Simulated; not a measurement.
# Optical spectrum of Te2W (model structure), level by level

Settings are changed, step by step, from a base run on Te2W (model structure). The structure is a model built here, which may or may not match a known phase.

Calculated with an electronic-structure code; DFT, PBE, plane-wave PAW, default files, scalar-relativistic, independent-particle optical response without local fields.

**1. The structure**

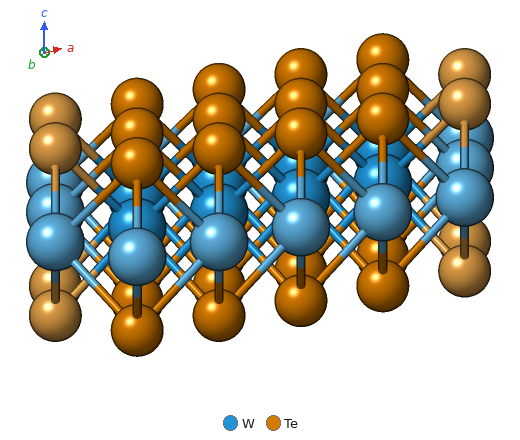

The starting structure, seen nearly edge on (tungsten blue, tellurium orange). 3×2×1 cells are drawn. Some periodic images of atoms are drawn too.

The cell holds 3 atoms: 1 W and 2 Te. Cell: a = 3.577 Å, b = 6.196 Å, c = 31.131 Å, α = 90.0°, β = 90.0°, γ = 30.0°. All Mo replaced by W in a single layer of Te2Mo. Vacuum lies along c. The height across the vacuum is the one that the program set for its solve, not the one typed.

**2. Relaxation**

Spectra hang on bond lengths, so the cell is first brought to its minimum.

This step: DFT, PBE, plane-wave PAW, default files, scalar-relativistic, relaxation.

Contents of input.yaml:

```yaml
crystal:
  lattice:
    - [3.5771094, 0.0, 0.0]
    - [5.36566409, 3.09786761, 0.0]
    - [0.0, 0.0, 19.6051888]
  atoms:
    - { symbol: W, position: [0.0, 0.66666667, 0.5] }
    - { symbol: Te, position: [0.0, 0.0, 0.5934843] }
    - { symbol: Te, position: [0.0, 0.0, 0.4065157] }
  periodic: [true, true, false]
kpoints:
  mp_grid: { grid: [15, 15, 1] }
scf:
  occupations: { method: fermi_dirac, width: 0.05 }
hamiltonian:
  xc: pbe
  pseudopotentials: { kind: paw }
output:
  forces: true
  stress: true
relax:
  f_tol: 0.02
  max_steps: 50
  cell: {}
```

The run is started by

```sh
> dft run input.yaml --threads 4 --pin off --max-ram 8192MiB --backend cpu --events-out ev --progress --plain --runs-dir out
```

Numbers of over 12 decimals in the logs are rounded to 6 here.

Output:

```text
[...]
F+E_penalty+E_count = -24344.93374136 eV   max|allowed force component| = 1.552e-3 eV/Å   (the final SCF, on the basis selected at the relaxed cell)
  cell:  # Å, volume = 341.3346 Å³
    - [3.558177, 5.74294562483111e-9, 0.0]
    - [5.337266, 3.081472, 0.0]
    - [0.0, 0.0, 31.131109]
  atoms:
    - { symbol: W, position: [0.0, 0.666667, 0.314881] }
    - { symbol: Te, position: [0.0, -1.8503717214949378e-17, 0.373141] }
    - { symbol: Te, position: [0.0, -1.8503717214949378e-17, 0.256621] }
[key lines of the parts left out:]
SCF converged after 6 iterations
Free energy (F): -24344.933741 eV
Fermi energy:    -4.144393 eV
P = ½ c Tr σ = 0.0029 N/m
```

Wall time 25 s (4 threads of Arm Neoverse V2, shared host); peak memory 0.76 GiB.

With the open boundary the program solves in a cell lengthened to 31.1 Å along the normal; volumes below are of that cell.

Relaxation path:

| step | energy less that of the first step (eV) | largest force component (eV/Å) | volume (Å³) |
| --- | --- | --- | --- |
| 1 | 0.0000 | 0.3613 | 344.98 |
| 2 | 0.0638 | 1.1024 | 342.27 |
| 3 | -0.0117 | 0.0348 | 341.39 |
| 4 | -0.0118 | 0.0015 | 341.33 |
| 5* | -0.0116 | 0.0016 | 341.33 |

Relaxation steps marked * repeat the geometry before them on a plane-wave basis chosen anew for their cell, so energy and pressure can jump there. Relaxation step 2 was tried and not accepted.

Forces are held to the 12 operations that the run works with; a distortion that breaks them can't arise in this run.

| cell as run | before | after | change |
| --- | --- | --- | --- |
| a (Å) | 3.577 | 3.558 | -0.5 % |
| b (Å) | 6.196 | 6.163 | -0.5 % |

The atoms that moved most (Å, along periodic axes as changes of fractional coordinates times the final cell, across vacuum about the mean position):

| atom | dx | dy | dz | length |
| --- | --- | --- | --- | --- |
| Te2 | 0.000 | 0.000 | -0.019 | 0.019 |
| Te3 | 0.000 | 0.000 | 0.019 | 0.019 |

The relaxed structure:

```xyz
3
Lattice="3.5582 0.0000 0.0000 5.3373 3.0815 0.0000 0.0000 0.0000 31.1311" Properties=species:S:1:pos:R:3
W     3.5582    2.0543    9.8026
Te    0.0000    0.0000   11.6163
Te    0.0000    0.0000    7.9889
```

The relaxation ends with a largest force component of 0.0016 eV/Å.

**3. Spectrum**

With the density converged, the vertical transitions are summed over the zone.

This step: DFT, PBE, plane-wave PAW, default files, scalar-relativistic, independent-particle optical response without local fields.

Contents of input.yaml:

```yaml
crystal:
  lattice:
    - [3.5581771728, 5.7e-09, 0.0]
    - [5.3372657542, 3.0814718314, 0.0]
    - [0.0, 0.0, 18.63]
  atoms:
    - { symbol: W, position: [0.0, 0.6666666667, 0.5] }
    - { symbol: Te, position: [0.0, 0.0, 0.5973538059] }
    - { symbol: Te, position: [0.0, 0.0, 0.4026461941] }
kpoints:
  mp_grid: { grid: [15, 15, 1] }
scf:
  occupations: { method: fixed }
hamiltonian:
  xc: pbe
  pseudopotentials: { kind: paw }
output:
  optics:
    e_range: [0, 10]
    de: 0.05
    sigma: 0.1
    nscf_kmesh: { grid: [27, 27, 1] }
    bands: { spectra_wanted_up_to: 10 }
```

Output:

```text
[...]
Crystal: 3 atoms, lattice volume = 204.267 Å³
Basis set: ecut = 420 eV, 3957 PW (Γ)
Bands: 28, of which v1, the nominal top of the filled ones, is band 23 counted from 1 (22 counted from 0)
[...]
k-points: 27 of 225 (time reversal used)
[...]
SCF 1 converged in 10 iterations: F = -24344.933829 eV  dr2 = 2.46e-12
[...]
SCF converged after 10 iterations
Free energy (F): -24344.933829 eV
[...]
Fermi energy:    1.756861 eV
[...]
(head of the table of spectra)
# eps_inf(xx yy zz) = 7.907227 7.907227 4.337056
# eps_inf_bands = all
# eps_inf_summed_bands(xx yy zz) = 7.840496 7.840496 4.274425
# eps_inf_completed(xx yy zz) = 7.907227 7.907227 4.337056
# k_sum = mesh_cells
# eps2_relative_error = 0.0077
# eps_inf_relative_error = 0.0038
# f_sum_n_eff(xx yy zz) = 23.911758 23.911758 24.313881 of n_electrons = 46.000000
# f_sum_n_eff_momentum_only(xx yy zz) = 17.983018 17.983018 18.270492
# n_bands = 50
# n_bands_set_by = photon_energy
# valid_up_to_ev = 13.323468
# evaluated_top_ev = 90.400000
# all_electron_strengths = true
# band_completion = completed
# lanczos_steps = 9
# wanted_up_to_ev = 10.000000
# change_inside_cells = 0.0003 (estimated)
```

It took 52 s on 4 threads; peak memory 1.6 GiB; 3.4 min of CPU time.

This step gave:

- static polarisability along x: 10.24 Å
- onset (0.5 % absorbance, or the direct gap if higher): 1.062 eV
- strongest absorbance peak: 3.697 eV
- peak absorbance: 24.05 %
- least direct gap on the mesh: 1.062 eV
- bands summed: 50
- spectra valid up to: 13.32 eV
- program's estimate of the k-sum error in Im epsilon: 0.77 %
- electrons in the f-sum: 23.91

The absorbance of the free sheet, E ∥ x or y has structure finer than the step of the table below, so its rows give means over 0.5 eV, whole bins alone (the curve runs from 0 to 10 eV). Peaks (eV: height): 2.00: 16.6, 3.70: 24.0, 5.35: 23.6, 8.55: 17.9.

Absorbance of the free sheet, E ∥ x or y against photon energy; means over each step:

| photon energy (eV) | absorbance of the free sheet, E ∥ x or y (%) |
| --- | --- |
| 0.5 | 0 |
| 1.0 | 1.48 |
| 1.5 | 3.87 |
| 2.0 | 13.6 |
| 2.5 | 10.9 |
| 3.0 | 16.1 |
| 3.5 | 22.5 |
| 4.0 | 20.7 |
| 4.5 | 15.5 |
| 5.0 | 16.1 |
| 5.5 | 18.8 |
| 6.0 | 8.21 |
| 6.5 | 8.91 |
| 7.0 | 9.71 |
| 7.5 | 8.80 |
| 8.0 | 13.3 |
| 8.5 | 16.3 |
| 9.0 | 15.6 |
| 9.5 | 12.8 |

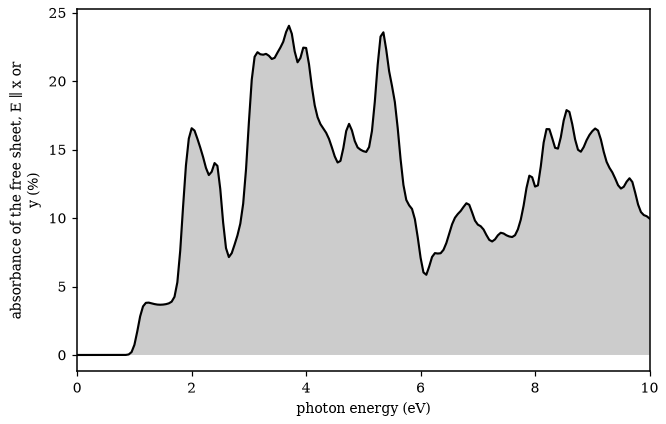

Absorbance of the free sheet, E ∥ x or y against photon energy.

**4. Spin-orbit coupling**

Spin-orbit coupling splits p, d and f bands, most on heavy atoms, and doubles the states to solve for.

This step: DFT, PBE, plane-wave PAW, default files, with spin-orbit coupling, independent-particle optical response without local fields.

Edit input.yaml of step 3 so:

```diff
@@ -15,3 +15,6 @@
   xc: pbe
-  pseudopotentials: { kind: paw }
+  pseudopotentials: { kind: paw_fr }
+magnetization:
+  noncollinear: true
+  spin_orbit: true
 output:
```

Output:

```text
[...]
Crystal: 3 atoms, lattice volume = 204.267 Å³
Basis set: ecut = 420 eV, 3957 PW (Γ)
Bands: 56, of which v1, the nominal top of the filled ones, is band 46 counted from 1 (45 counted from 0)
[...]
k-points: 27 of 225 (time reversal used)
[...]
SCF 1 converged in 13 iterations: F = -24374.956902 eV  dr2 = 1.27e-13
[...]
SCF converged after 13 iterations
Magnetization: |M| = 0.0000 μB,  M = (+0.0000, +0.0000, +0.0000) μB
[...]
Free energy (F): -24374.956902 eV
[...]
Fermi energy:    2.039556 eV
[...]
(head of the table of spectra)
# eps_inf(xx yy zz) = 8.210824 8.210824 4.350522
# eps_inf_bands = all
# eps_inf_summed_bands(xx yy zz) = 8.143820 8.143820 4.287456
# eps_inf_completed(xx yy zz) = 8.210824 8.210824 4.350522
# k_sum = mesh_cells
# eps2_relative_error = 0.0063
# eps_inf_relative_error = 0.0039
# f_sum_n_eff(xx yy zz) = 23.872449 23.872449 24.265727 of n_electrons = 46.000000
# f_sum_n_eff_momentum_only(xx yy zz) = 18.004371 18.004371 18.286044
# n_bands = 100
# n_bands_set_by = photon_energy
# valid_up_to_ev = 13.077084
# evaluated_top_ev = 90.100000
# all_electron_strengths = true
# band_completion = completed
# lanczos_steps = 9
# wanted_up_to_ev = 10.000000
# change_inside_cells = 0.0002 (estimated)
```

The job ended after 7.2 min (4 threads; peak memory 4.2 GiB; 28 min of CPU time).

This step gave:

| Item | Value |
| --- | --- |
| static polarisability along x | 10.69 Å |
| onset (0.5 % absorbance, or the direct gap if higher) | 0.7523 eV |
| strongest absorbance peak | 3.319 eV |
| peak absorbance | 23.22 % |
| least direct gap on the mesh | 0.7453 eV |
| bands summed | 100 |
| spectra valid up to | 13.08 eV |
| program's estimate of the k-sum error in Im epsilon | 0.63 % |
| electrons in the f-sum | 23.87 |

The absorbance of the free sheet has structure finer than the step of the table below, so its rows give means over 0.5 eV, whole bins alone (the curve runs from 0 to 10 eV). Peaks (eV: height): base run 2.00: 16.6, 3.70: 24.0, 5.35: 23.6, 8.55: 17.9; spin-orbit coupling 2.20: 15.9, 3.30: 23.1, 4.00: 21.4, 5.60: 19.6, 8.45: 17.7.

The runs together. The absorbance of the free sheet by photon energy; means over each step:

| photon energy (eV) | base run (%) | spin-orbit coupling (%) |
| --- | --- | --- |
| 0.5 | 0 | 0.0426 |
| 1.0 | 1.48 | 1.75 |
| 1.5 | 3.87 | 6.34 |
| 2.0 | 13.6 | 11.3 |
| 2.5 | 10.9 | 12.3 |
| 3.0 | 16.1 | 17.3 |
| 3.5 | 22.5 | 18.7 |
| 4.0 | 20.7 | 20.2 |
| 4.5 | 15.5 | 16.4 |
| 5.0 | 16.1 | 16.3 |
| 5.5 | 18.8 | 18.0 |
| 6.0 | 8.21 | 9.49 |
| 6.5 | 8.91 | 9.81 |
| 7.0 | 9.71 | 9.38 |
| 7.5 | 8.80 | 9.58 |
| 8.0 | 13.3 | 12.6 |
| 8.5 | 16.3 | 16.6 |
| 9.0 | 15.6 | 14.4 |
| 9.5 | 12.8 | 13.0 |

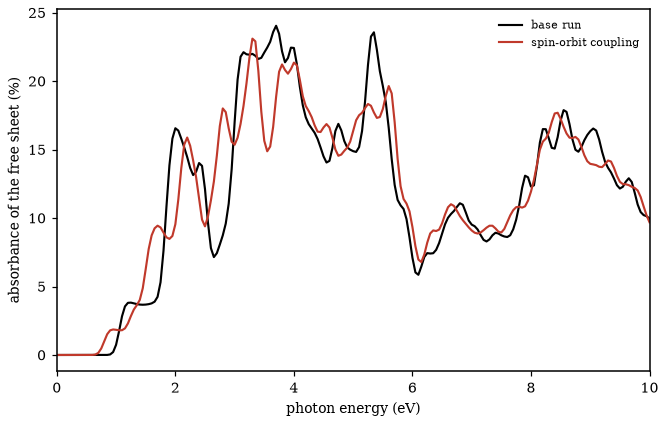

Absorbance of the free sheet against photon energy.

The static polarisability goes from 10.2 to 10.7 Å, the least direct gap goes from 1.06 to 0.745 eV, the onset goes from 1.06 to 0.752 eV and the strongest peak goes from 3.70 to 3.32 eV, at 8.4 times the base run's time.

**5. Scissors of 0.5 eV**

The gap is opened by hand; the transitions move up and the static response falls.

This step: DFT, PBE, plane-wave PAW, default files, scalar-relativistic, independent-particle optical response without local fields.

Edit input.yaml of step 4 so:

```diff
@@ -15,6 +15,3 @@
   xc: pbe
-  pseudopotentials: { kind: paw_fr }
-magnetization:
-  noncollinear: true
-  spin_orbit: true
+  pseudopotentials: { kind: paw }
 output:
@@ -24,2 +21,3 @@
     sigma: 0.1
+    scissors: 0.5
     nscf_kmesh: { grid: [27, 27, 1] }
```

Output:

```text
[...]
Crystal: 3 atoms, lattice volume = 204.267 Å³
Basis set: ecut = 420 eV, 3957 PW (Γ)
Bands: 28, of which v1, the nominal top of the filled ones, is band 23 counted from 1 (22 counted from 0)
[...]
k-points: 27 of 225 (time reversal used)
[...]
SCF 1 converged in 10 iterations: F = -24344.933829 eV  dr2 = 2.46e-12
[...]
SCF converged after 10 iterations
Free energy (F): -24344.933829 eV
[...]
Fermi energy:    1.756861 eV
[...]
(head of the table of spectra)
# eps_inf(xx yy zz) = 6.847293 6.847293 4.052164
# eps_inf_bands = all
# eps_inf_summed_bands(xx yy zz) = 6.776248 6.776248 3.986152
# eps_inf_completed(xx yy zz) = 6.847293 6.847293 4.052164
# k_sum = mesh_cells
# eps2_relative_error = 0.0076
# eps_inf_relative_error = 0.0039
# f_sum_n_eff(xx yy zz) = 23.532522 23.532522 23.947977 of n_electrons = 46.000000
# f_sum_n_eff_momentum_only(xx yy zz) = 17.791908 17.791908 18.086714
# n_bands = 48
# n_bands_set_by = photon_energy
# valid_up_to_ev = 13.055724
# evaluated_top_ev = 90.450000
# all_electron_strengths = true
# band_completion = completed
# lanczos_steps = 9
# wanted_up_to_ev = 10.000000
# change_inside_cells = 0.0003 (estimated)
```

Wall time 53 s (4 threads); peak memory 1.6 GiB; 3.4 min of CPU time.

This step gave:

* static polarisability along x: 8.669 Å
* onset (0.5 % absorbance, or the direct gap if higher): 1.562 eV
* strongest absorbance peak: 4.196 eV
* peak absorbance: 26.29 %
* least direct gap on the mesh: 1.562 eV
* bands summed: 48
* spectra valid up to: 13.06 eV
* program's estimate of the k-sum error in Im epsilon: 0.76 %
* electrons in the f-sum: 23.53

The absorbance of the free sheet has structure finer than the step of the table below, so its rows give means over 0.5 eV, whole bins alone (the curve runs from 0 to 10 eV). Peaks (eV: height): base run 2.00: 16.6, 3.70: 24.0, 5.35: 23.6, 8.55: 17.9; scissors of 0.5 eV 2.50: 19.8, 4.20: 26.3, 5.85: 25.1, 9.05: 18.7.

The runs together. Table of absorbance of the free sheet by photon energy; means over each step:

| photon energy (eV) | base run (%) | scissors of 0.5 eV (%) |
| --- | --- | --- |
| 0.5 | 0 | 0 |
| 1.0 | 1.48 | 0 |
| 1.5 | 3.87 | 2.10 |
| 2.0 | 13.6 | 5.09 |
| 2.5 | 10.9 | 16.3 |
| 3.0 | 16.1 | 12.8 |
| 3.5 | 22.5 | 18.1 |
| 4.0 | 20.7 | 24.8 |
| 4.5 | 15.5 | 22.6 |
| 5.0 | 16.1 | 16.9 |
| 5.5 | 18.8 | 17.4 |
| 6.0 | 8.21 | 20.0 |
| 6.5 | 8.91 | 8.82 |
| 7.0 | 9.71 | 9.52 |
| 7.5 | 8.80 | 10.3 |
| 8.0 | 13.3 | 9.33 |
| 8.5 | 16.3 | 14.0 |
| 9.0 | 15.6 | 17.1 |
| 9.5 | 12.8 | 16.3 |

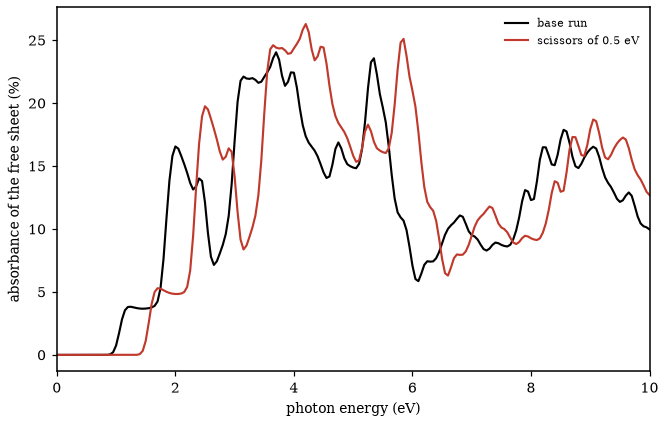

Absorbance of the free sheet against photon energy.

The static polarisability goes from 10.2 to 8.67 Å, the least direct gap goes from 1.06 to 1.56 eV, the onset goes from 1.06 to 1.56 eV and the strongest peak goes from 3.70 to 4.20 eV, at about the same cost.

**6. Runs side by side**

Times are for 4 threads of Arm Neoverse V2, shared host. Results by setting:

| no. | run | least direct gap on the mesh (eV) | onset (0.5 % absorbance, or the direct gap if higher) (eV) | static polarisability along x (Å) | strongest absorbance peak (eV) | time | memory (GiB) |
| --- | --- | --- | --- | --- | --- | --- | --- |
| 1 | spectrum | 1.062 | 1.062 | 10.24 | 3.697 | 52 s | 1.6 |
| 2 | spin-orbit coupling | 0.7453 | 0.7523 | 10.69 | 3.319 | 7.2 min | 4.2 |
| 3 | scissors of 0.5 eV | 1.562 | 1.562 | 8.669 | 4.196 | 53 s | 1.6 |

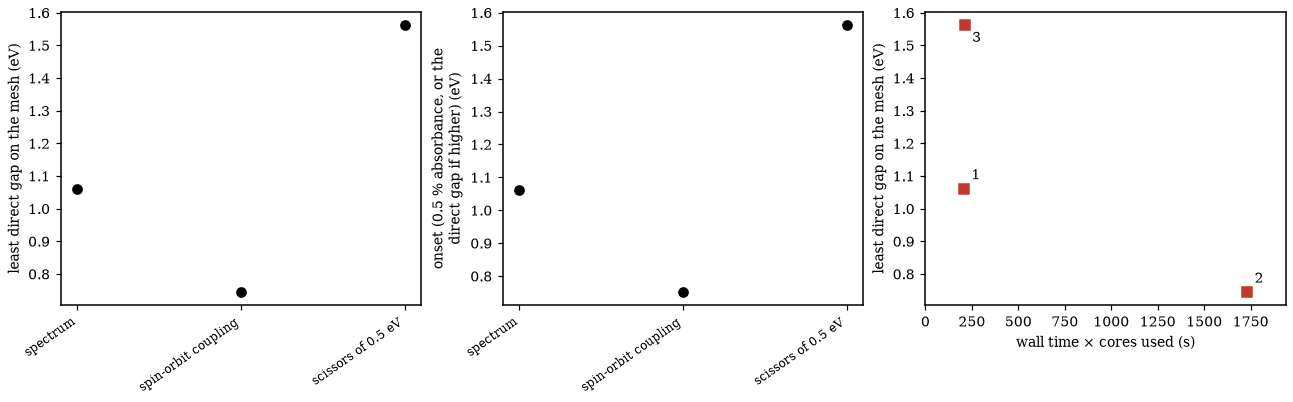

The series as plots; the last panel sets the first result against cost, with the runs numbered as in the table.

**7. Outcome**

```
static polarisability along x                         : 10.2 Å
onset (0.5 % absorbance, or the direct gap if higher) : 1.06 eV
strongest absorbance peak                             : 3.70 eV
peak absorbance                                       : 24.0 %
```

**Reading.** The static polarisability moves most in “scissors of 0.5 eV” (-15 %) and “spin-orbit coupling” (+4 %). Lines 0.1 eV wide carry a tail of absorption under the direct gap, past the threshold already at 0.98 eV. Across the runs of step 6 the least direct gap on the mesh runs from 0.745 eV (spin-orbit coupling) to 1.56 eV (scissors of 0.5 eV), while the wall time spans a factor of 8.4. Excitons and phonon-assisted transitions are missing, and so are local fields; PBE gaps are as a rule too small, which pulls the onset down and the polarisability up. In the base run ε includes the program's bounded estimate of what the bands above those summed add. Spin-orbit coupling is left out of the base run although heavy atoms are present. In the base run the cell is 18.6 Å high, and the in-plane polarisability is (ε − 1) times that height over 4π; a run in another cell uses its own height. Besides steps told in other documents, this task had 1 step that the program refused or didn't finish; those not told in a step above aren't shown.

[Logs are printed without paths, hosts, clocks, repeated set-up lines and the standing remarks that a program may print on its own settings, such as how far it seeks lower states.]

[Hosts, paths, dates, database ids (printed as entryN), source tags and the programs' standing remarks are cut or masked in the printed files.]
